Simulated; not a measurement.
**Charge state 0 of V_Al in AlH3 (Fd-3m)**

How does the lattice of AlH3 (Fd-3m) respond to V_Al at charge 0, and which states lie at the filling edge? The model is a cell of 64 host atoms with 1 Al taken out.

Program: an electronic-structure code. Level of theory: plane-wave PAW DFT, PBEsol; relaxation and single points of a defect supercell. Results are calculated unless marked as measured.

## (1) The starting structure

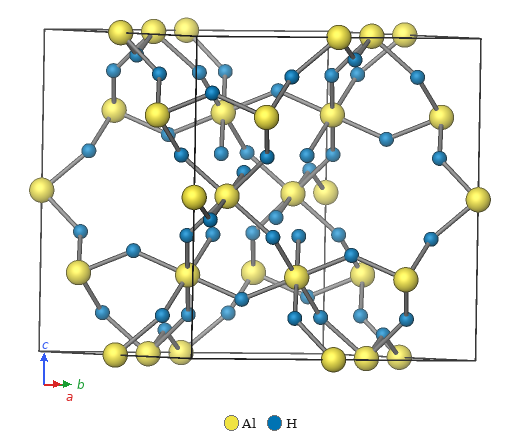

The starting structure, seen slightly off an axis (aluminium yellow, hydrogen blue). Some periodic images of atoms are drawn too.

The cell holds 63 atoms: 15 Al and 48 H. Cell: a = 9.021 Å, b = 9.021 Å, c = 9.021 Å, α = 90.0°, β = 90.0°, γ = 90.0°. It derives from AlH3 (space group Fd-3m). Nearest the centre at fractional (0.625, 0.375, 0.375): H19 at 1.72 Å, H42 at 1.72 Å, H50 at 1.72 Å, H26 at 1.72 Å, H39 at 1.72 Å, H62 at 1.72 Å, Al6 at 3.19 Å, Al8 at 3.19 Å.

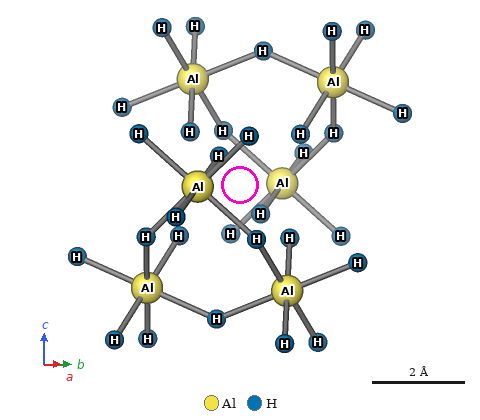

The atoms within 5 Å of the centre. A ring marks the centre wherever it is empty.

Screening for the image-charge correction: ε∞ = 3.61, ε0 = 7.73, from a response run on this crystal (DFPT, PBEsol) at that run's own cell.

The cell's shortest repeat is 9.0 Å.

The total moment is held at 3 μB.

## (2) Relaxation, PBEsol

Random displacements of about 0.05 Å break the site symmetry at the start, so that the relaxation can reach a distorted minimum if there is one. Forces are taken at one point at (¼, ¼, ¼). The moment is locked at 3 μB to get this spin state; other moments, where tried, are runs of their own.

Input file q0_M3.relax/input.yaml:

```yaml
crystal:
  lattice:
    - [9.02102757, 0.0, 0.0]
    - [0.0, 9.02102757, 0.0]
    - [0.0, 0.0, 9.02102757]
  atoms:
    - { symbol: Al, position: [0.125, 0.375, 0.875] }
    - { symbol: Al, position: [0.125, 0.875, 0.375] }
    - { symbol: Al, position: [0.625, 0.875, 0.875] }
    - { symbol: Al, position: [0.375, 0.125, 0.875] }
    - { symbol: Al, position: [0.375, 0.625, 0.375] }
    - { symbol: Al, position: [0.875, 0.125, 0.375] }
    - { symbol: Al, position: [0.875, 0.625, 0.875] }
    - { symbol: Al, position: [0.375, 0.375, 0.625] }
    - { symbol: Al, position: [0.375, 0.875, 0.125] }
    - { symbol: Al, position: [0.875, 0.375, 0.125] }
    - { symbol: Al, position: [0.875, 0.875, 0.625] }
    - { symbol: Al, position: [0.125, 0.125, 0.625] }
    - { symbol: Al, position: [0.125, 0.625, 0.125] }
    - { symbol: Al, position: [0.625, 0.125, 0.125] }
    - { symbol: Al, position: [0.625, 0.625, 0.625] }
    - { symbol: H, position: [0.0, 0.0, 0.30329928] }
    - { symbol: H, position: [0.0, 0.5, 0.80329928] }
    - { symbol: H, position: [0.5, 0.0, 0.80329928] }
    - { symbol: H, position: [0.5, 0.5, 0.30329928] }
    - { symbol: H, position: [0.0, 0.0, 0.69670072] }
    - { symbol: H, position: [0.0, 0.5, 0.19670072] }
    - { symbol: H, position: [0.5, 0.0, 0.19670072] }
    - { symbol: H, position: [0.5, 0.5, 0.69670072] }
    - { symbol: H, position: [0.0, 0.30329928, 0.0] }
    - { symbol: H, position: [0.0, 0.80329928, 0.5] }
    - { symbol: H, position: [0.5, 0.30329928, 0.5] }
    - { symbol: H, position: [0.5, 0.80329928, 0.0] }
    - { symbol: H, position: [0.0, 0.19670072, 0.5] }
    - { symbol: H, position: [0.0, 0.69670072, 0.0] }
    - { symbol: H, position: [0.5, 0.19670072, 0.0] }
    - { symbol: H, position: [0.5, 0.69670072, 0.5] }
    - { symbol: H, position: [0.30329928, 0.0, 0.0] }
    - { symbol: H, position: [0.30329928, 0.5, 0.5] }
    - { symbol: H, position: [0.80329928, 0.0, 0.5] }
    - { symbol: H, position: [0.80329928, 0.5, 0.0] }
    - { symbol: H, position: [0.19670072, 0.0, 0.5] }
    - { symbol: H, position: [0.19670072, 0.5, 0.0] }
    - { symbol: H, position: [0.69670072, 0.0, 0.0] }
    - { symbol: H, position: [0.69670072, 0.5, 0.5] }
    - { symbol: H, position: [0.25, 0.25, 0.94670072] }
    - { symbol: H, position: [0.25, 0.75, 0.44670072] }
    - { symbol: H, position: [0.75, 0.25, 0.44670072] }
    - { symbol: H, position: [0.75, 0.75, 0.94670072] }
    - { symbol: H, position: [0.25, 0.25, 0.55329928] }
    - { symbol: H, position: [0.25, 0.75, 0.05329928] }
    - { symbol: H, position: [0.75, 0.25, 0.05329928] }
    - { symbol: H, position: [0.75, 0.75, 0.55329928] }
    - { symbol: H, position: [0.25, 0.44670072, 0.75] }
    - { symbol: H, position: [0.25, 0.94670072, 0.25] }
    - { symbol: H, position: [0.75, 0.44670072, 0.25] }
    - { symbol: H, position: [0.75, 0.94670072, 0.75] }
    - { symbol: H, position: [0.25, 0.05329928, 0.75] }
    - { symbol: H, position: [0.25, 0.55329928, 0.25] }
    - { symbol: H, position: [0.75, 0.05329928, 0.25] }
    - { symbol: H, position: [0.75, 0.55329928, 0.75] }
    - { symbol: H, position: [0.44670072, 0.25, 0.75] }
    - { symbol: H, position: [0.44670072, 0.75, 0.25] }
    - { symbol: H, position: [0.94670072, 0.25, 0.25] }
    - { symbol: H, position: [0.94670072, 0.75, 0.75] }
    - { symbol: H, position: [0.05329928, 0.25, 0.75] }
    - { symbol: H, position: [0.05329928, 0.75, 0.25] }
    - { symbol: H, position: [0.55329928, 0.25, 0.25] }
    - { symbol: H, position: [0.55329928, 0.75, 0.75] }
  host:
    repeats: [1, 1, 1]
    atoms:
      - { symbol: Al, position: [0.125, 0.375, 0.875] }
      - { symbol: Al, position: [0.125, 0.875, 0.375] }
      # ... 62 more atoms of the perfect host
basis:
  ecutwfc: 420
  xc_grid: 2
hamiltonian:
  xc: pbesol
kpoints:
  mp_grid: { grid: [1, 1, 1], shift: [0.25, 0.25, 0.25] }
magnetization:
  spin_polarized: true
  initial_magnetization: 3
  spin_locking: { lock_magnetization: hard }
scf:
  occupations: { method: fixed }
  max_iter: 60
output:
  forces: true
  charged_corrections:
    epsilon: 3.61
    static_epsilon: 7.73
    defect_position: [0.625, 0.375, 0.375]
relax:
  f_tol: 0.02
  max_steps: 80
  random_displacement: { amplitude: 0.05, seed: 278 }
checkpoint:
  write: "../q0_M3.relax.run"
  compress: false
  write_wavefunctions: true
  write_every: 100000
```

Command:

```
> dft run input.yaml --threads 4 --pin off --max-ram 7536MiB --backend cpu --events-out ev --progress --plain --runs-dir out
```

Numbers of over 12 decimals in the logs are rounded to 6 here.

Log:

```text
[... repeated set-up lines and file paths are left out, and long positions are rounded to six places ...]
Engine: dft, aarch64-unknown-linux-gnu
Pseudopotentials: kind: paw
Pseudopotential: Al, paw, valence charge 3, recommended cutoff 420 eV (normal), Al.paw
Pseudopotential: H, paw, valence charge 1, recommended cutoff 420 eV (normal), H.paw
Functional definition: PBEsol
  exchange = pbesol_x
  correlation = pbesol_c
Crystal: 63 atoms, lattice volume = 734.122 Å³
Basis set: ecut = 420 eV, 14363 PW (Γ), exchange–correlation on 128×128×128 points (8 copies of the dense FFT grid, shifted against one another)
Bands: 111, of which v1, the nominal top of the filled ones, is band 47 counted from 1 (46 counted from 0)
Symmetry: 1 space group operations
k-points: 1
Non-local potential: Al, projectors of the file, l = 0: 2, l = 1: 2, l = 2: 1
Non-local potential: H, projectors of the file, l = 0: 2, l = 1: 1
PAW form: soft (Blöchl's): semilocal exchange-correlation on the pseudo side does not see the compensation charge
PAW frozen core: Al, regenerated for the run's functional, and the local potential with it (the file was generated under x = pbe(κ = 0.804, μ = 0.219515), c = pbe(β = 0.066725))
PAW one-centre angular grid: Al, 110 points (default); XC on 64 Gauss nodes
PAW one-centre angular grid: H, 110 points (default); XC on 64 Gauss nodes
Initial density: superposition of atomic densities (chi_scale 0.1, normalization cell, long waves kept (reshape's long-wave potential 0.05 eV rms))
Starting moments: Σ|m| = 3 μB on 63 of 63 sites
Initial wavefunctions: pseudopotential atomic-orbital guess
Functional: x = pbesol(κ = 0.804, μ = 0.123457), c = pbesol(β = 0.046)
SCF iter   1: F=—  HF=-8620.544705 eV  |F-HF|=—  |Δ(HF+E_count)|=         —  Δρ=3.61e-2 (↑3.61e-2 ↓3.50e-2)  dr2=2.99e1  dr2_m=3.14e-1  M=3.000 μB ∫|m|=3.018 μB  β_m=0.30  ethr=3.10e-3  ⟨swp⟩=4.0  Hψ=752  notcnv=0  defer=120
preconditioner: auto → Resta (q_TF=auto, 1.933 Å⁻¹)  ε∞=2.4  [insulator: Δε(μ)=0.151 eV  Ē_g=11.175 eV  n_scr=80 (ndim 8)  ℏωp=13.2 eV  f_vac=0.010  ε∞_Penn≈2.4]
spin=Collinear: Resta preconditioning applied to the charge; magnetization (m = ρ↑ − ρ↓) channel mixes plain (no charge-response kernel on spin).
SCF iter   2: F=—  HF=-8615.338110 eV  |F-HF|=—  |Δ(HF+E_count)|=    5.21e0  Δρ=2.46e-2 (↑2.46e-2 ↓2.33e-2)  dr2=1.44e1  dr2_m=1.50e-1  M=3.000 μB ∫|m|=3.014 μB  β_m=0.63  ethr=3.10e-3  ⟨swp⟩=3.0  Hψ=335  notcnv=0  defer=123
SCF iter   3: F=—  HF=-8610.511143 eV  |F-HF|=—  |Δ(HF+E_count)|=    4.83e0  Δρ=6.66e-3 (↑2.10e-3 ↓6.66e-3)  dr2=1.14e0  dr2_m=5.71e-2  M=3.000 μB ∫|m|=3.047 μB  β_m=0.54  ethr=3.10e-3  ⟨swp⟩=2.0  Hψ=210  notcnv=0  defer=121
SCF iter   4: F=—  HF=-8610.415125 eV  |F-HF|=—  |Δ(HF+E_count)|=   9.60e-2  Δρ=1.93e-3 (↑1.62e-3 ↓1.93e-3)  dr2=1.19e-1  dr2_m=2.51e-3  M=3.000 μB ∫|m|=3.042 μB  β_m=0.69  ethr=1.22e-3  ⟨swp⟩=1.0  Hψ=238  notcnv=0  defer=117
SCF iter   5: F=—  HF=-8610.501167 eV  |F-HF|=—  |Δ(HF+E_count)|=   8.60e-2  Δρ=2.01e-3 (↑6.10e-4 ↓2.01e-3)  dr2=1.05e-1  dr2_m=4.98e-3  M=3.000 μB ∫|m|=3.047 μB  β_m=0.58  ethr=1.28e-4  ⟨swp⟩=2.5  Hψ=186  notcnv=0  defer=125
SCF iter   6: F=—  HF=-8610.512505 eV  |F-HF|=—  |Δ(HF+E_count)|=   1.13e-2  Δρ=5.40e-4 (↑2.22e-4 ↓5.40e-4)  dr2=8.32e-3  dr2_m=3.45e-4  M=3.000 μB ∫|m|=3.047 μB  β_m=0.60  ethr=1.13e-4  ⟨swp⟩=2.0  Hψ=118  notcnv=0  defer=125
SCF iter   7: F=—  HF=-8610.520199 eV  |F-HF|=—  |Δ(HF+E_count)|=   7.69e-3  Δρ=4.20e-4 (↑1.27e-4 ↓4.20e-4)  dr2=3.87e-3  dr2_m=2.24e-4  M=3.000 μB ∫|m|=3.048 μB  β_m=0.53  ethr=8.95e-6  ⟨swp⟩=3.0  Hψ=296  notcnv=0  defer=125
SCF iter   8: F=—  HF=-8610.521770 eV  |F-HF|=—  |Δ(HF+E_count)|=   1.57e-3  Δρ=8.08e-5 (↑7.46e-5 ↓8.08e-5)  dr2=1.85e-4  dr2_m=3.09e-6  M=3.000 μB ∫|m|=3.048 μB  β_m=0.63  ethr=4.16e-6  ⟨swp⟩=1.5  Hψ=117  notcnv=0  defer=125
SCF iter   9: F=—  HF=-8610.522483 eV  |F-HF|=—  |Δ(HF+E_count)|=   7.13e-4  Δρ=3.75e-5 (↑2.92e-5 ↓3.75e-5)  dr2=3.65e-5  dr2_m=9.57e-7  M=3.000 μB ∫|m|=3.048 μB  β_m=0.62  ethr=1.99e-7  ⟨swp⟩=2.0  Hψ=203  notcnv=0  defer=125
SCF iter  10: F=-8610.522587 eV  HF=-8610.522575 eV  |F-HF|=1.17e-5  |Δ(HF+E_count)|=   9.22e-5  Δρ=9.78e-6 (↑8.54e-6 ↓9.78e-6)  dr2=2.24e-6  dr2_m=9.68e-8  M=3.000 μB ∫|m|=3.048 μB  ethr=1.08e-8  ⟨swp⟩=4.0  Hψ=493  notcnv=0
SCF 1 converged in 10 iterations: F = -8610.522587 eV  dr2 = 2.24e-6
  greatest PAW one-centre occupation: 0.410 electrons in one spin orbital (limit 2), on the Al atom at site 14 (counted from 0), in its partial waves of l = 0
relax step   1: F+E_penalty+E_count = -8610.52258674 eV  Δ(F+E_penalty+E_count) = +0.000e0 eV  max|allowed force component| = 1.050e0 eV/Å  Δτ_max = 0.0000 Å  (10 SCF iters, dr2 threshold 1.00e-5 eV, accepted)
[... the SCF cycles and remarks between the steps are left out from here to the last step ...]
relax step   2: F+E_penalty+E_count = -8611.28710524 eV  Δ(F+E_penalty+E_count) = -7.645e-1 eV  max|allowed force component| = 3.543e-1 eV/Å  Δτ_max = 0.1914 Å  (7 SCF iters, dr2 threshold 6.89e-5 eV, accepted)
relax step   3: F+E_penalty+E_count = -8611.46625990 eV  Δ(F+E_penalty+E_count) = -1.792e-1 eV  max|allowed force component| = 2.473e-1 eV/Å  Δτ_max = 0.1714 Å  (7 SCF iters, dr2 threshold 7.85e-6 eV, accepted)
relax step   4: F+E_penalty+E_count = -8611.55968591 eV  Δ(F+E_penalty+E_count) = -9.343e-2 eV  max|allowed force component| = 3.095e-1 eV/Å  Δτ_max = 0.0996 Å  (6 SCF iters, dr2 threshold 6.96e-6 eV, accepted)
relax step   5: F+E_penalty+E_count = -8611.83146765 eV  Δ(F+E_penalty+E_count) = -2.718e-1 eV  max|allowed force component| = 5.873e-1 eV/Å  Δτ_max = 0.1951 Å  (6 SCF iters, dr2 threshold 4.67e-5 eV, accepted)
relax step   6: F+E_penalty+E_count = -8612.27554889 eV  Δ(F+E_penalty+E_count) = -4.441e-1 eV  max|allowed force component| = 5.058e-1 eV/Å  Δτ_max = 0.1953 Å  (7 SCF iters, dr2 threshold 1.00e-4 eV, accepted)
relax step   7: F+E_penalty+E_count = -8611.52182669 eV  Δ(F+E_penalty+E_count) = +7.537e-1 eV  max|allowed force component| = 6.350e0 eV/Å  Δτ_max = 0.1959 Å  (7 SCF iters, dr2 threshold 1.00e-4 eV, rejected (line search))
relax step   8: F+E_penalty+E_count = -8612.42341430 eV  Δ(F+E_penalty+E_count) = -1.479e-1 eV  max|allowed force component| = 2.405e-1 eV/Å  Δτ_max = 0.0954 Å  (9 SCF iters, accepted)
relax step   9: F+E_penalty+E_count = -8612.46744041 eV  Δ(F+E_penalty+E_count) = -4.403e-2 eV  max|allowed force component| = 3.497e-2 eV/Å  Δτ_max = 0.1000 Å  (7 SCF iters, dr2 threshold 1.31e-5 eV, accepted)
relax step  10: F+E_penalty+E_count = -8612.45670000 eV  Δ(F+E_penalty+E_count) = +1.074e-2 eV  max|allowed force component| = 7.350e-2 eV/Å  Δτ_max = 0.1219 Å  (8 SCF iters, rejected (line search))
relax step  11: F+E_penalty+E_count = -8612.46964971 eV  Δ(F+E_penalty+E_count) = -2.209e-3 eV  max|allowed force component| = 6.847e-2 eV/Å  Δτ_max = 0.0610 Å  (8 SCF iters, accepted)
SCF iter   1: F=—  HF=-8612.475829 eV  |F-HF|=—  |Δ(HF+E_count)|=         —  Δρ=7.34e-4 (↑6.51e-4 ↓7.34e-4)  dr2=9.49e-3  dr2_m=2.35e-4  M=3.000 μB ∫|m|=3.028 μB  β_m=0.30  ethr=9.21e-5  ⟨swp⟩=4.5  Hψ=405  notcnv=0  defer=124
SCF iter   2: F=—  HF=-8612.474590 eV  |F-HF|=—  |Δ(HF+E_count)|=   1.24e-3  Δρ=5.03e-4 (↑4.51e-4 ↓5.03e-4)  dr2=4.35e-3  dr2_m=1.25e-4  M=3.000 μB ∫|m|=3.028 μB  β_m=0.61  ethr=1.02e-5  ⟨swp⟩=1.0  Hψ=238  notcnv=0  defer=124
SCF iter   3: F=—  HF=-8612.473815 eV  |F-HF|=—  |Δ(HF+E_count)|=   7.75e-4  Δρ=2.26e-4 (↑5.21e-5 ↓2.26e-4)  dr2=1.27e-3  dr2_m=7.44e-5  M=3.000 μB ∫|m|=3.028 μB  β_m=0.48  ethr=4.68e-6  ⟨swp⟩=2.0  Hψ=182  notcnv=0  defer=120
SCF iter   4: F=—  HF=-8612.473703 eV  |F-HF|=—  |Δ(HF+E_count)|=   1.13e-4  Δρ=3.54e-5 (↑3.54e-5 ↓3.25e-5)  dr2=2.79e-5  dr2_m=2.92e-6  M=3.000 μB ∫|m|=3.028 μB  β_m=0.54  ethr=1.36e-6  ⟨swp⟩=1.5  Hψ=121  notcnv=0  defer=114
SCF iter   5: F=—  HF=-8612.473876 eV  |F-HF|=—  |Δ(HF+E_count)|=   1.73e-4  Δρ=1.32e-5 (↑1.32e-5 ↓8.27e-6)  dr2=1.63e-6  dr2_m=4.60e-7  M=3.000 μB ∫|m|=3.028 μB  β_m=0.69  ethr=3.00e-8  ⟨swp⟩=2.0  Hψ=157  notcnv=0  defer=114
SCF iter   6: F=—  HF=-8612.473878 eV  |F-HF|=—  |Δ(HF+E_count)|=   1.85e-6  Δρ=3.08e-6 (↑3.08e-6 ↓2.64e-6)  dr2=1.28e-7  dr2_m=3.71e-8  M=3.000 μB ∫|m|=3.028 μB  β_m=0.79  ethr=1.76e-9  ⟨swp⟩=2.0  Hψ=196  notcnv=0  defer=114
iter 7 did not close the SCF: its close was put off for a magnetic moment that had not settled (scf_convergence_deferred on its scf_iter line)
SCF iter   7: F=-8612.473878 eV  HF=-8612.473878 eV  |F-HF|=5.04e-9  |Δ(HF+E_count)|=   1.99e-7  Δρ=8.83e-7 (↑6.29e-7 ↓8.83e-7)  dr2=2.11e-8  dr2_m=2.06e-9  M=3.000 μB ∫|m|=3.028 μB  β_m=0.80  ethr=1.08e-10  ⟨swp⟩=4.0  Hψ=482  notcnv=0
SCF iter   8: F=-8612.473878 eV  HF=-8612.473878 eV  |F-HF|=9.31e-10  |Δ(HF+E_count)|=   1.38e-8  Δρ=2.03e-7 (↑1.53e-7 ↓2.03e-7)  dr2=1.62e-9  dr2_m=6.17e-11  M=3.000 μB ∫|m|=3.028 μB  ethr=2.27e-11  ⟨swp⟩=1.0  Hψ=419  notcnv=0
SCF 12 converged in 8 iterations: F = -8612.473878 eV  dr2 = 1.62e-9
relax step  12: F+E_penalty+E_count = -8612.47387792 eV  Δ(F+E_penalty+E_count) = -4.228e-3 eV  max|allowed force component| = 6.572e-3 eV/Å  Δτ_max = 0.0298 Å  (8 SCF iters, accepted)
NSCF: frozen V_eff on 1 k-points
the band table was solved once a step of the walk had ended and its energy, with any forces and stress, was formed, with the checks that follow a solve (1690 applications of the Hamiltonian). They found nothing against the state; [...]
SCF converged after 8 iterations
Stability checked in part: among states of this total moment the steps that led to this state did not find it unstable. No probe was made; neither looks for a lower state of another moment (fixed_total_moment; see scf.lower_state_search)
Magnetization: 3.0000 μB (48.0000 up, 45.0000 down)
Absolute magnetization: 3.0310 μB (∫|ρ↑−ρ↓|, with the PAW one-centre terms)
Spin contamination: 0.0074 ħ² per cell (⟨S²⟩ above its minimum at these occupations)
Per-site moments (μB) at R_I (Å): [(0.00210802, 0.707291), (0.00210913, 0.707093), (0.00254342, 0.708305), [... 60 left out ...]
Free energy (F): -8612.473878 eV
Harris-Foulkes:  -8612.473878 eV  (|F-HF|=9.31e-10)
Internal energy: -8612.473878 eV  (E = F + TS)
E sigma→0 (E₀):  -8612.473878 eV
Fermi energy:    0.484213 (↑ 1.393838, ↓ -0.895946) eV
--- Per-component energies (eV) ---
  E_band       = -390.346631
  E_kinetic    = 1006.168582
  E_local      = -1545.213174  (includes V_loc(G=0)·N_el)
  E_nonlocal   = 217.263201
  E_hartree    = 498.479824
  E_xc         = -1009.041744
  E_vxc        = -981.884668  (∫ρ·V_xc dr)
  E_paw        = -6843.960231  (= ΣΔE_a)
  E_vpaw       = -83.581748  (= ΣTr[D̂ρ^β])
  E_aug_tail   = -0.058491  (compensation charges beyond the density's cutoff)
  E_ewald      = -936.398930
  E_core_change = 0.287085  (= ΣΔE_core)
  E_smearing   = -0.000000  (= −TS)
  E_closure    = 0.000000  (closes the sum)
  Σ components = -8612.473878   (vs F -8612.473878, Δ=0.00e0)
--- Forces (eV/Å), atoms counted from 1 ---
  atom   1  Al     0.00067486     0.00190410    -0.00241154
  atom   2  Al     0.00212767    -0.00193213     0.00391636
  [... 3 atoms left out ...]
  atom   6  Al     0.00022035    -0.00425996     0.00027344
  [... 1 atom left out ...]
  atom   8  Al    -0.00409785     0.00102914    -0.00010226
  [... 5 atoms left out ...]
  atom  14  Al    -0.00657204     0.00327418     0.00457934
  atom  15  Al     0.00096308     0.00038561    -0.00421175
  [... 3 atoms left out ...]
  atom  19  H     -0.00083169    -0.00100052     0.00011001
  [... 6 atoms left out ...]
  atom  26  H     -0.00078638     0.00077654    -0.00160941
  [... 12 atoms left out ...]
  atom  39  H     -0.00164338    -0.00049325     0.00146401
  [... 2 atoms left out ...]
  atom  42  H      0.00182574     0.00169362    -0.00168914
  [... 7 atoms left out ...]
  atom  50  H     -0.00051108     0.00071490     0.00138798
  [... 11 atoms left out ...]
  atom  62  H      0.00306292    -0.00533180    -0.00369576
  [... 1 atom left out ...]
  max |Σ_I F_I| component: 5.02e-6 eV/Å
--- Band table (eV) ---
  k-point 0 ↑: bands = ["-9.1086", "-8.6229", "-8.5846", "-8.3517", [... 103 left out ...] "9.3312", "9.3754", "9.5400", "9.7154"]
  k-point 0 ↓: bands = ["-9.0388", "-8.5682", "-8.4984", "-8.2210", [... 103 left out ...] "9.4343", "9.5203", "9.6598", "9.8330"]
--- Relaxed structure (12 steps of the walk, 10 accepted, 0 SCFs on fresh bases) ---
  F+E_penalty+E_count = -8612.47387792 eV   max|allowed force component| = 6.572e-3 eV/Å
  atoms:
    - { symbol: Al, position: [0.125012, 0.375004, 0.875163] }
    - { symbol: Al, position: [0.125092, 0.874895, 0.375222] }
    [... 3 atoms left out ...]
    - { symbol: Al, position: [0.862796, 0.126835, 0.383987] }
    [... 1 atom left out ...]
    - { symbol: Al, position: [0.387648, 0.366093, 0.623523] }
    [... 5 atoms left out ...]
    - { symbol: Al, position: [0.619316, 0.129300, 0.129600] }
    - { symbol: Al, position: [0.631035, 0.620523, 0.620685] }
    [... 3 atoms left out ...]
    - { symbol: H, position: [0.582166, 0.507336, 0.274945] }
    [... 6 atoms left out ...]
    - { symbol: H, position: [0.582143, 0.274667, 0.507910] }
    [... 12 atoms left out ...]
    - { symbol: H, position: [0.694706, 0.497967, 0.498024] }
    [... 2 atoms left out ...]
    - { symbol: H, position: [0.668083, 0.242489, 0.475480] }
    [... 7 atoms left out ...]
    - { symbol: H, position: [0.668166, 0.474879, 0.242760] }
    [... 11 atoms left out ...]
    - { symbol: H, position: [0.555780, 0.252169, 0.252194] }
    [... 1 atom left out ...]
```

The job ended after 68 s (4 threads of Arm Neoverse V1, shared host; peak memory 1.1 GiB; 4.4 min of CPU time).

(Continued in part 2 of 2.)

[Logs are printed without paths, hosts, clocks, repeated set-up lines and the standing remarks that a program may print on its own settings, such as how far it seeks lower states.]

[Hosts, paths, dates, database ids (printed as entryN), source tags and the programs' standing remarks are cut or masked in the printed files.]

[A defect's name tells the site on which it was built; relaxed atoms can leave that site.]

[For some hosts the program warned that the k-mesh of the response run may be too coarse for force constants and the static dielectric constant; such warnings are not shown here.]
